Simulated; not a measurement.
# Preparing Li2O (Fm-3m) as a host crystal

Before any defect goes in: Li2O (Fm-3m) at rest, and how it screens a charge.

Main program and level: unnamed code; plane-wave PAW DFPT, PBEsol; dielectric tensors, Born charges and zone-centre modes of the host; PAW set soft_1, in the first sound run; inputs show where later runs differ.

## (1) Set-up

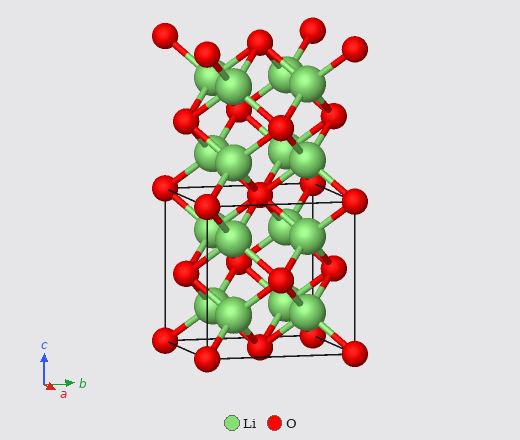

The cell as given, slightly off an axis (lithium green, oxygen red). 1×1×2 cells are drawn. This picture shows the conventional cell, with its axes. Some periodic images of atoms are drawn too.

## (2) Dielectric tensors of the host

The response to a uniform electric field gives the electronic dielectric tensor.

The input, eps/input.yaml:

```yaml
crystal:
  lattice:
    - [0.0, 2.289063086, 2.289063086]
    - [2.289063086, 0.0, 2.289063086]
    - [2.289063086, 2.289063086, 0.0]
  atoms:
    - { symbol: Li, position: [0.75, 0.75, 0.75] }
    - { symbol: Li, position: [0.25, 0.25, 0.25] }
    - { symbol: O, position: [0.0, 0.0, 0.0] }
basis:
  ecutwfc: 420
hamiltonian:
  xc: pbesol
  pseudopotentials: { kind: paw, paw: { folder: soft_1 }, xc_functional: pbe }
kpoints:
  mp_grid: { grid: [9, 9, 9] }
scf:
  occupations: { method: fixed }
  max_iter: 100
phonons:
  method: dfpt
  dielectric: true
  rigid_motions: translations
```

Started as:

```console
$ dft run input.yaml --threads 4 --pin off --max-ram 9420MiB --backend cpu --events-out ev --progress --plain --runs-dir out
```

Numbers of over 12 decimals in the logs are rounded to 6 here.

Output:

```text
[... repeated set-up lines and file paths are left out, and long positions are rounded to six places ...]
Engine: dft, aarch64-unknown-linux-gnu
Pseudopotentials: kind: paw
Pseudopotential: Li, paw, valence charge 3, recommended cutoff 420 eV (normal), soft_1/Li.paw
Pseudopotential: O, paw, valence charge 6, recommended cutoff 420 eV (normal), soft_1/O.paw
Functional definition: PBEsol
  exchange = pbesol_x
  correlation = pbesol_c
Crystal: 3 atoms, lattice volume = 23.989 Å³
Basis set: ecut = 420 eV, 459 PW (Γ), exchange–correlation on 48×48×48 points (8 copies of the dense FFT grid, shifted against one another)
Bands: 10, of which v1, the nominal top of the filled ones, is band 6 counted from 1 (5 counted from 0)
Symmetry: 48 space group operations
k-points: 125 of 729 (irreducible under 4 space group operations, time reversal used)
Non-local potential: Li, projectors of the file, l = 0: 3, l = 1: 2, l = 2: 1
Non-local potential: O, projectors of the file, l = 0: 2, l = 1: 2, l = 2: 1
PAW form: soft (Blöchl's): semilocal exchange-correlation on the pseudo side does not see the compensation charge
PAW frozen core: O, regenerated for the run's functional, and the local potential with it (the file was generated under x = pbe(κ = 0.804, μ = 0.219515), c = pbe(β = 0.066725))
PAW one-centre angular grid: Li, 110 points (default); XC on 64 Gauss nodes
PAW one-centre angular grid: O, 110 points (default); XC on 64 Gauss nodes
Initial density: superposition of atomic densities (chi_scale 0.1, normalization cell, long waves kept (reshape's long-wave potential 0.00 eV rms))
Initial wavefunctions: pseudopotential atomic-orbital guess
Functional: x = pbesol(κ = 0.804, μ = 0.123457), c = pbesol(β = 0.046)
SCF iter   1: F=—  HF=-969.829256 eV  |F-HF|=—  |Δ(HF+E_count)|=         —  Δρ=4.95e-2  dr2=3.72e-1  ethr=3.10e-3  ⟨swp⟩=4.1  Hψ=6464  notcnv=0  defer=201
preconditioner: auto → none  [insulator: Δε(μ)=4.970 eV  Ē_g=15.929 eV  n_scr=8 (ndim 8)  ℏωp=21.4 eV  f_vac=0.000  ε∞_Penn≈2.8]
SCF iter   2: F=—  HF=-969.847059 eV  |F-HF|=—  |Δ(HF+E_count)|=   1.78e-2  Δρ=2.39e-2  dr2=8.87e-2  ethr=3.10e-3  ⟨swp⟩=2.0  Hψ=2520  notcnv=0  defer=230
SCF iter   3: F=—  HF=-969.886617 eV  |F-HF|=—  |Δ(HF+E_count)|=   3.96e-2  Δρ=5.96e-3  dr2=6.16e-3  ethr=7.39e-4  ⟨swp⟩=3.0  Hψ=2014  notcnv=0  defer=236
SCF iter   4: F=—  HF=-969.885032 eV  |F-HF|=—  |Δ(HF+E_count)|=   1.58e-3  Δρ=7.20e-4  dr2=7.34e-5  ethr=5.14e-5  ⟨swp⟩=2.4  Hψ=1888  notcnv=0  defer=218
SCF iter   5: F=—  HF=-969.885112 eV  |F-HF|=—  |Δ(HF+E_count)|=   7.94e-5  Δρ=1.64e-4  dr2=2.96e-6  ethr=6.12e-7  ⟨swp⟩=2.0  Hψ=1659  notcnv=0  defer=17
SCF iter   6: F=—  HF=-969.885113 eV  |F-HF|=—  |Δ(HF+E_count)|=   9.77e-7  Δρ=1.67e-5  dr2=5.19e-8  ethr=2.47e-8  ⟨swp⟩=1.7  Hψ=1524  notcnv=0
SCF iter   7: F=—  HF=-969.885113 eV  |F-HF|=—  |Δ(HF+E_count)|=   3.36e-7  Δρ=1.73e-6  dr2=4.91e-10  ethr=4.32e-10  ⟨swp⟩=1.6  Hψ=1477  notcnv=0
SCF iter   8: F=-969.885113 eV  HF=-969.885113 eV  |F-HF|=1.22e-11  |Δ(HF+E_count)|=  5.41e-10  Δρ=2.59e-7  dr2=1.48e-11  ethr=1.00e-12  ⟨swp⟩=5.0  Hψ=4399  notcnv=0
SCF 1 converged in 8 iterations: F = -969.885113 eV  dr2 = 1.48e-11
  greatest PAW one-centre occupation: 1.000 electrons in one spin orbital (limit 2), on the Li atom at site 1 (counted from 0), in its partial waves of l = 0
NSCF: frozen V_eff on 6 k-points
DFPT response loops at Γ: preconditioner auto → none (the input reference at scf.mixing.eps_inf says where Resta's filter doesn't serve); β = 0.50; Broyden in place of MSR1
SCF converged after 8 iterations
Free energy (F): -969.885113 eV
Harris-Foulkes:  -969.885113 eV  (|F-HF|=1.22e-11)
Internal energy: -969.885113 eV  (E = F + TS)
E sigma→0 (E₀):  -969.885113 eV
Fermi energy:    2.947290 eV
--- Per-component energies (eV) ---
  E_band       = -170.695636
  E_kinetic    = 204.702678
  E_local      = -573.442319  (includes V_loc(G=0)·N_el)
  E_nonlocal   = 14.380675
  E_hartree    = 188.320960
  E_xc         = -90.494616
  E_vxc        = -116.506947  (∫ρ·V_xc dr)
  E_paw        = -202.374471  (= ΣΔE_a)
  E_vpaw       = -76.472947  (= ΣTr[D̂ρ^β])
  E_aug_tail   = 0.001391  (compensation charges beyond the density's cutoff)
  E_ewald      = -511.014698
  E_core_change = 0.035288  (= ΣΔE_core)
  E_smearing   = -0.000000  (= −TS)
  E_closure    = -0.000000  (closes the sum)
  Σ components = -969.885113   (vs F -969.885113, Δ=0.00e0)
--- Band table (eV; the first three rows and the last of 125) ---
  k-point 0: bands = ["-39.2810", "-38.9012", "-12.4411", "2.9473", "2.9473", "2.9473", "8.2984", "14.9225", "14.9225", "14.9225"]
  k-point 1: bands = ["-39.2676", "-38.9109", "-12.4175", "2.5183", "2.8858", "2.8858", "8.6334", "14.9566", "15.1033", "15.1033"]
  [... further k-points left out ...]
--- Phonons (Γ-DFPT): 2 representative perturbations + reference, on 125 of 729 k-points (Σ response iterations 7) ---
  k mesh reduced under 4 symmetry operations, with k and −k counted as one. Each operation leaves every solved perturbation unchanged. A smaller set is not considered because the run solves the response to a homogeneous field
  ASR residual: 1.987e-4 → 0.000e0 eV/Å²; symmetrization residual: 3.239e-7 eV/Å²
  ASR residual per site (eV/Å²): 4.66e-6 4.66e-6 1.99e-4
  Γ frequencies (cm⁻¹): 0.00 0.00 0.00 444.63 444.63 444.63 535.69 535.69 535.69
  ε∞ (high-frequency dielectric tensor):
        2.944411    -0.000000     0.000000
       -0.000000     2.944411     0.000000
       -0.000000     0.000000     2.944411
  ε⁰ (static dielectric tensor: ions relaxed, cell fixed):
        7.437317     0.000000     0.000000
        0.000000     7.437317    -0.000000
        0.000000    -0.000000     7.437317
  ε⁰ − ε∞ (ionic part):
        4.492905     0.000000     0.000000
        0.000000     4.492905    -0.000000
        0.000000    -0.000000     4.492905
  softest optical mode at Γ: 444.63 cm⁻¹; the repairs (sum rule, projections) moved no ω² at Γ by more than (1.87 cm⁻¹)²
  Born effective charges Z* (e; rows j = field, columns β = displacement):
    site 0:
         0.89698    0.00000   -0.00000
        -0.00000    0.89698    0.00000
         0.00000   -0.00000    0.89698
    site 1:
         0.89698    0.00000   -0.00000
        -0.00000    0.89698    0.00000
         0.00000   -0.00000    0.89698
    site 2:
        -1.79397   -0.00000    0.00000
         0.00000   -1.79397   -0.00000
         0.00000    0.00000   -1.79397
  Z* charge neutrality: 9.230e-6 e pre-enforcement
  k-mesh period / interband length: 29.1 Å / 1.11 Å = 26.14 at k = (0.0000, 0.0000, 0.0000), direct gap 5.351 eV — 14 or more, which is no proof of convergence
  optical modes at Γ without the LO–TO term, one row a degenerate level:
      ω (cm⁻¹)  modes    IR ((D/Å)²/amu)
        444.63      3            29.9706
        535.69      3             0.0000
  optical modes at Γ + LO–TO along q̂ = [1.0000, 0.0000, 0.0000]:
      ω (cm⁻¹)  modes    IR ((D/Å)²/amu)
        444.63      2            19.9804
        535.69      3             0.0000
        706.66      1             9.9902
  optical modes at Γ + LO–TO along q̂ = [0.0000, 1.0000, 0.0000]:
      ω (cm⁻¹)  modes    IR ((D/Å)²/amu)
        444.63      2            19.9804
        535.69      3             0.0000
        706.66      1             9.9902
  optical modes at Γ + LO–TO along q̂ = [0.0000, 0.0000, 1.0000]:
      ω (cm⁻¹)  modes    IR ((D/Å)²/amu)
        444.63      2            19.9804
        535.69      3             0.0000
        706.66      1             9.9902
```

Wall time 2.9 s (4 threads of Arm Neoverse V2, shared host); peak memory 0.39 GiB.

Electronic dielectric tensor:

```
2.94 0.00 0.00
0.00 2.94 0.00
0.00 0.00 2.94
```

Static dielectric tensor:

```
7.44 0.00 0.00
0.00 7.44 0.00
0.00 0.00 7.44
```

The electronic dielectric tensor is isotropic, 2.94. The static dielectric tensor is isotropic, 7.44.

[end of part 1 of 4]

[Logs are printed without paths, hosts, clocks, repeated set-up lines and the standing remarks that a program may print on its own settings, such as how far it seeks lower states.]

[Hosts, paths, dates, database ids (printed as entryN), source tags and the programs' standing remarks are cut or masked in the printed files.]

[Runs of the host that timed out are not shown.]

[For some hosts the program warned that the k-mesh of the response run may be too coarse for force constants and the static dielectric constant; such warnings are not always shown.]
